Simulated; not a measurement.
**MgO (Periclase, Fm-3m): from the cell to its phonons**

Wanted: vibrations and spectra of MgO (Periclase, Fm-3m); the cell is already relaxed. After the zone centre comes a 4×4×4 q mesh on a 12×12×12 k mesh.

Method: DFT PBEsol, scalar-relativistic, plane waves, PAW.

The experiments to compare with:

For MgO, rocksalt (wedged single crystal slab, 295 K), “Infrared Optical Properties of Ferropericlase (Mg1-xFexO): Experiment and Theory” (2007, arxiv:0704.2267) gives, by infrared reflectance, oscillator fit: ε∞ (high-frequency dielectric constant) 2.95 ± 0.1; infrared mode (TO phonon at Gamma (T1u)) 396.5 cm⁻¹.

The database entry behind the starting cell differs from later determinations by our own check (about 0.1 % long), so it need not match the best structure at ambient conditions.

### 1. Starting point

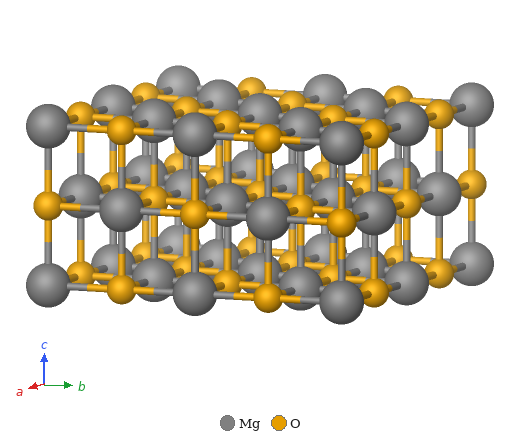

The cell as given, slightly off an axis (magnesium grey, oxygen orange). 2×2×1 cells are drawn. This picture shows the conventional cell, with its axes. Some periodic images of atoms are drawn too.

### 2. Zone-centre response

The cell comes from relaxations at this level that are not shown. The zone centre comes first: it holds the modes that light can see, as far as symmetry allows. The response to a homogeneous field gives the Born charges and the dielectric tensor.

Contents of input.yaml:

```yaml
crystal:
  lattice:
    - [0.0, 2.1071057379, 2.1071057379]
    - [2.1071057379, 0.0, 2.1071057379]
    - [2.1071057379, 2.1071057379, 0.0]
  atoms:
    - { symbol: Mg, position: [0.0, 0.0, 0.0] }
    - { symbol: O, position: [0.5, 0.5, 0.5] }
kpoints:
  mp_grid: { grid: [12, 12, 12] }
hamiltonian:
  xc: pbesol
scf:
  occupations: { method: fixed }
output:
  eigenvalues: true
phonons:
  method: dfpt
  dielectric: true
  rigid_motions: translations
```

Launch:

```bash
> dft run input.yaml --threads 4 --pin off --max-ram 7168MiB --backend cpu --events-out ev --progress --plain --runs-dir out
```

Numbers of over 12 decimals in the logs are rounded to 6 here.

The log of the run:

```text
Engine: dft, aarch64-unknown-linux-gnu
Pseudopotentials: kind: paw
Pseudopotential: Mg, paw, valence charge 10, recommended cutoff 420 eV (normal), Mg.paw
Pseudopotential: O, paw, valence charge 6, recommended cutoff 420 eV (normal), O.paw
Functional definition: PBEsol
  exchange = pbesol_x
  correlation = pbesol_c
Crystal: 2 atoms, lattice volume = 18.711 Å³
Basis set: ecut = 420 eV, 339 PW (Γ), exchange–correlation on 40×40×40 points (8 copies of the dense FFT grid, shifted against one another)
Bands: 12, of which v1, the nominal top of the filled ones, is band 8 counted from 1 (7 counted from 0)
Symmetry: 48 space group operations
k-points: 163 of 1728 (irreducible under 8 space group operations, time reversal used)
Non-local potential: Mg, projectors of the file, l = 0: 3, l = 1: 2, l = 2: 1
Non-local potential: O, projectors of the file, l = 0: 2, l = 1: 2, l = 2: 1
PAW form: soft (Blöchl's): semilocal exchange-correlation on the pseudo side does not see the compensation charge
PAW frozen core: Mg, regenerated for the run's functional, and the local potential with it (the file was generated under x = pbe(κ = 0.804, μ = 0.219515), c = pbe(β = 0.066725))
PAW frozen core: O, regenerated for the run's functional, and the local potential with it (the file was generated under x = pbe(κ = 0.804, μ = 0.219515), c = pbe(β = 0.066725))
PAW one-centre angular grid: Mg, 110 points (default); XC on 64 Gauss nodes
PAW one-centre angular grid: O, 110 points (default); XC on 64 Gauss nodes
Initial density: superposition of atomic densities (neutral atoms: chi_scale 0, normalization atom), corrected by the library's trained network
Initial wavefunctions: pseudopotential atomic-orbital guess
Functional: x = pbesol(κ = 0.804, μ = 0.123457), c = pbesol(β = 0.046)
SCF iter   1: F=—  HF=-2475.881107 eV  |F-HF|=—  |Δ(HF+E_count)|=         —  Δρ=1.46e-2  dr2=3.15e-2  ethr=1.77e-3  ⟨swp⟩=4.6  Hψ=10174  notcnv=0  defer=295
preconditioner: auto → none  [insulator: Δε(μ)=4.494 eV  Ē_g=18.273 eV  n_scr=8 (ndim 8)  ℏωp=24.3 eV  f_vac=0.000  ε∞_Penn≈2.8]
SCF iter   2: F=—  HF=-2475.873347 eV  |F-HF|=—  |Δ(HF+E_count)|=   7.76e-3  Δρ=6.91e-3  dr2=5.83e-3  ethr=1.97e-4  ⟨swp⟩=2.1  Hψ=4029  notcnv=0  defer=324
SCF iter   3: F=—  HF=-2475.871503 eV  |F-HF|=—  |Δ(HF+E_count)|=   1.84e-3  Δρ=8.56e-4  dr2=7.09e-5  ethr=3.65e-5  ⟨swp⟩=2.0  Hψ=2781  notcnv=0  defer=324
SCF iter   4: F=—  HF=-2475.871484 eV  |F-HF|=—  |Δ(HF+E_count)|=   1.88e-5  Δρ=1.42e-4  dr2=1.59e-6  ethr=4.43e-7  ⟨swp⟩=2.0  Hψ=2701  notcnv=0  defer=237
SCF iter   5: F=—  HF=-2475.871485 eV  |F-HF|=—  |Δ(HF+E_count)|=   8.35e-7  Δρ=1.84e-5  dr2=2.40e-8  ethr=9.97e-9  ⟨swp⟩=2.4  Hψ=2847  notcnv=0  defer=1
SCF iter   6: F=—  HF=-2475.871485 eV  |F-HF|=—  |Δ(HF+E_count)|=   1.79e-8  Δρ=2.49e-6  dr2=2.97e-10  ethr=1.50e-10  ⟨swp⟩=2.1  Hψ=2695  notcnv=0  defer=1
SCF iter   7: F=-2475.871485 eV  HF=-2475.871485 eV  |F-HF|=9.55e-12  |Δ(HF+E_count)|=  4.48e-10  Δρ=3.16e-7  dr2=8.69e-12  ethr=1.00e-12  ⟨swp⟩=7.9  Hψ=10581  notcnv=0
SCF 1 converged in 7 iterations: F = -2475.871485 eV  dr2 = 8.69e-12
  greatest PAW one-centre occupation: 1.000 electrons in one spin orbital (limit 2), on the Mg atom at site 0 (counted from 0), in its partial waves of l = 0
NSCF: frozen V_eff on 1 k-points
DFPT response loops at Γ: preconditioner auto → none (the input reference at scf.mixing.eps_inf says where Resta's filter doesn't serve); β = 0.50; Broyden in place of MSR1
SCF converged after 7 iterations
Free energy (F): -2475.871485 eV
Harris-Foulkes:  -2475.871485 eV  (|F-HF|=9.55e-12)
Internal energy: -2475.871485 eV  (E = F + TS)
E sigma→0 (E₀):  -2475.871485 eV
Fermi energy:    7.994630 eV
--- Per-component energies (eV) ---
  E_band       = -292.432911
  E_kinetic    = 254.938297
  E_local      = -1601.939474  (includes V_loc(G=0)·N_el)
  E_nonlocal   = 143.746644
  E_hartree    = 552.984731
  E_xc         = -103.899128
  E_vxc        = -133.875291  (∫ρ·V_xc dr)
  E_paw        = -433.090175  (= ΣΔE_a)
  E_vpaw       = -61.275151  (= ΣTr[D̂ρ^β])
  E_aug_tail   = 0.002515  (compensation charges beyond the density's cutoff)
  E_ewald      = -1288.709045
  E_core_change = 0.094150  (= ΣΔE_core)
  E_smearing   = -0.000000  (= −TS)
  E_closure    = 0.000000  (closes the sum)
  Σ components = -2475.871485   (vs F -2475.871485, Δ=0.00e0)
--- Band table (eV; the first three rows and the last of 163) ---
  k-point 0: bands = [... 4 lower, -9.1920, 7.9946, 7.9946, 7.9946, 12.6138, 23.6608, 23.6608, 23.6608]
  k-point 1: bands = [... 4 lower, -9.1145, 7.5155, 7.9468, 7.9468, 13.0743, 22.6775, 23.8298, 23.8298]
  k-point 2: bands = [... 4 lower, -8.8954, 6.4654, 7.8190, 7.8190, 14.0423, 21.2962, 24.2283, 24.2283]
  k-point 162: bands = [... 4 lower, -7.5577, 5.0176, 5.0176, 6.2069, 19.4920, 19.4920, 20.0516, 23.3758]
--- Phonons (Γ-DFPT): 2 representative perturbations + reference, on 163 of 1728 k-points (Σ response iterations 7) ---
  k mesh reduced under 8 symmetry operations, with k and −k counted as one. Each operation leaves every solved perturbation unchanged. A smaller set is not considered because the run solves the response to a homogeneous field
  ASR residual: 1.840e-4 → 0.000e0 eV/Å²; symmetrization residual: 1.226e-6 eV/Å²
  ASR residual per site (eV/Å²): 1.40e-4 1.84e-4
  Γ frequencies (cm⁻¹): 0.00 0.00 0.00 387.50 387.50 387.50
  ε∞ (high-frequency dielectric tensor):
        3.245723    -0.000000     0.000000
        0.000000     3.245723    -0.000000
        0.000000     0.000000     3.245723
  ε⁰ (static dielectric tensor: ions relaxed, cell fixed):
       10.364588     0.000000     0.000000
        0.000000    10.364588    -0.000000
       -0.000000     0.000000    10.364588
  ε⁰ − ε∞ (ionic part):
        7.118865     0.000000    -0.000000
        0.000000     7.118865     0.000000
       -0.000000     0.000000     7.118865
  softest optical mode at Γ: 387.50 cm⁻¹; the repairs (sum rule, projections) moved no ω² at Γ by more than (1.80 cm⁻¹)²
  Born effective charges Z* (e; rows j = field, columns β = displacement):
    site 0:
         1.98032    0.00000    0.00000
         0.00000    1.98032    0.00000
         0.00000    0.00000    1.98032
    site 1:
        -1.98032   -0.00000    0.00000
        -0.00000   -1.98032    0.00000
         0.00000   -0.00000   -1.98032
  Z* charge neutrality: 2.406e-6 e pre-enforcement
  k-mesh period / interband length: 35.8 Å / 1.48 Å = 24.18 at k = (0.0000, 0.0000, 0.0000), direct gap 4.619 eV — 14 or more, which is no proof of convergence
  optical modes at Γ without the LO–TO term, one row a degenerate level:
      ω (cm⁻¹)  modes    IR ((D/Å)²/amu)
        387.50      3            28.1329
  optical modes at Γ + LO–TO along q̂ = [1.0000, 0.0000, 0.0000]:
      ω (cm⁻¹)  modes    IR ((D/Å)²/amu)
        387.50      2            18.7553
        692.46      1             9.3776
  optical modes at Γ + LO–TO along q̂ = [0.0000, 1.0000, 0.0000]:
      ω (cm⁻¹)  modes    IR ((D/Å)²/amu)
        387.50      2            18.7553
        692.46      1             9.3776
  optical modes at Γ + LO–TO along q̂ = [0.0000, 0.0000, 1.0000]:
      ω (cm⁻¹)  modes    IR ((D/Å)²/amu)
        387.50      2            18.7553
        692.46      1             9.3776
```

Run time: 4.7 s. Hardware: 4 threads of Arm Neoverse V1, shared host; peak memory 0.39 GiB; 17 s of CPU time.

Reading the cycles: dr2 is the Hartree energy of the density residual (eV), the measure of convergence; HF is the Harris–Foulkes estimate of the energy, which meets the free energy F at convergence.

Numbers from this step:

```yaml
gap_on_the_k_mesh: 4.619 eV
volume_per_atom: 9.355 Å³
sum_rule_residual_before_enforcement: 1.84e-4 eV/Å²
miss_of_the_charge_sum_rule: 2.41e-6 e
point_group: m-3m
highest_optical_mode_at_the_zone_centre_no_lo_to_term: 387.5 cm⁻¹
lowest_optical_zone_centre_mode: 387.5 cm⁻¹
mean_high_frequency_dielectric_constant: 3.246
largest_born_charge_third_of_the_trace: 1.980 e
mean_static_dielectric_constant: 10.36
top_of_the_zone_centre_spectrum_with_the_field: 692.5 cm⁻¹
```

Without the LO-TO term. Patterns of degenerate modes are one choice out of their space. Modes at Γ, with each element's share of the kinetic energy:

| mode | frequency (cm⁻¹) | symmetry | Mg % | O % |
| --- | --- | --- | --- | --- |
| 1 | 0.0 | acoustic | 60 | 40 |
| 2 | 0.0 | acoustic | 60 | 40 |
| 3 | 0.0 | acoustic | 60 | 40 |
| 4 | 387.5 | T1u | 40 | 60 |
| 5 | 387.5 | T1u | 40 | 60 |
| 6 | 387.5 | T1u | 40 | 60 |

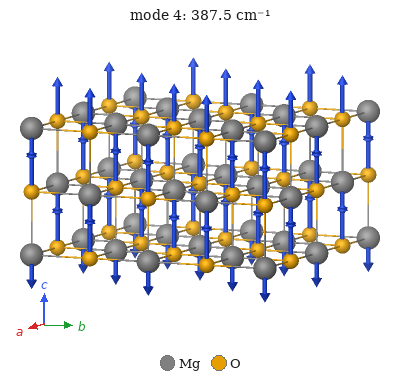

Displacement patterns of mode 4 at Γ; arrows are exaggerated. 2×2×1 conventional cells are drawn. Some periodic images of atoms are drawn too.

Optical modes at the zone centre, without and with the macroscopic field of the longitudinal modes; each column is sorted by frequency, so a row need not hold one and the same mode. Modes with and without the field, by row:

| rank among optical modes | no field (cm⁻¹) | q along (1, 0, 0) (cm⁻¹) |
| --- | --- | --- |
| 1 | 387.5 | 387.5 |
| 2 | 387.5 | 387.5 |
| 3 | 387.5 | 692.5 |

Born charge (rows field, columns displacement) (e), principal values of the symmetric part by kind of site:

| atom | atoms with these values | low | middle | high | mean |
| --- | --- | --- | --- | --- | --- |
| Mg1 | 1 | 1.98 | 1.98 | 1.98 | 1.98 |
| O2 | 1 | -1.98 | -1.98 | -1.98 | -1.98 |

In full for O2:

```
-1.98  0.00  0.00
 0.00 -1.98  0.00
 0.00  0.00 -1.98
```

High-frequency dielectric tensor:

```
3.25 0.00 0.00
0.00 3.25 0.00
0.00 0.00 3.25
```

Static dielectric tensor (ions relaxed, fixed cell):

```
10.36  0.00  0.00
 0.00 10.36  0.00
 0.00  0.00 10.36
```

Transverse modes. Lines of the infrared spectrum (strongest = 100):

| position (cm⁻¹) | label | relative intensity |
| --- | --- | --- |
| 388 | T1u | 100 |

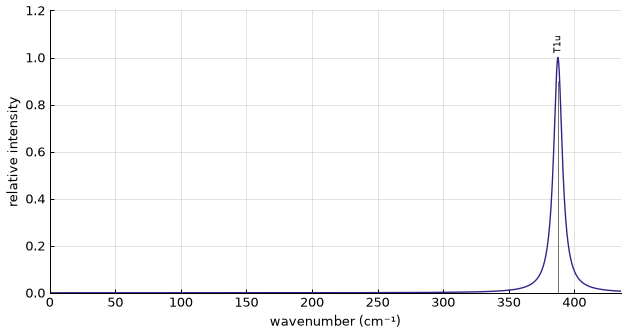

The infrared spectrum, broadened with Lorentzians of width 8 cm⁻¹; bars mark the lines.

Before it was imposed, the acoustic sum rule was missed by 1.8e-4 eV/Å² and the charge sum rule by 2.4e-6 e. Small misses are needed for a sound result but don't prove that mesh and cutoff are converged. The lowest optical mode is real, 388 cm⁻¹.

(Part 1 of 2 ends here.)

[Logs are printed without paths, hosts, clocks, repeated set-up lines and the standing remarks that a program may print on its own settings, such as how far it seeks lower states.]

[Hosts, paths, dates, database ids (printed as entryN), source tags and the programs' standing remarks are cut or masked in the printed files.]
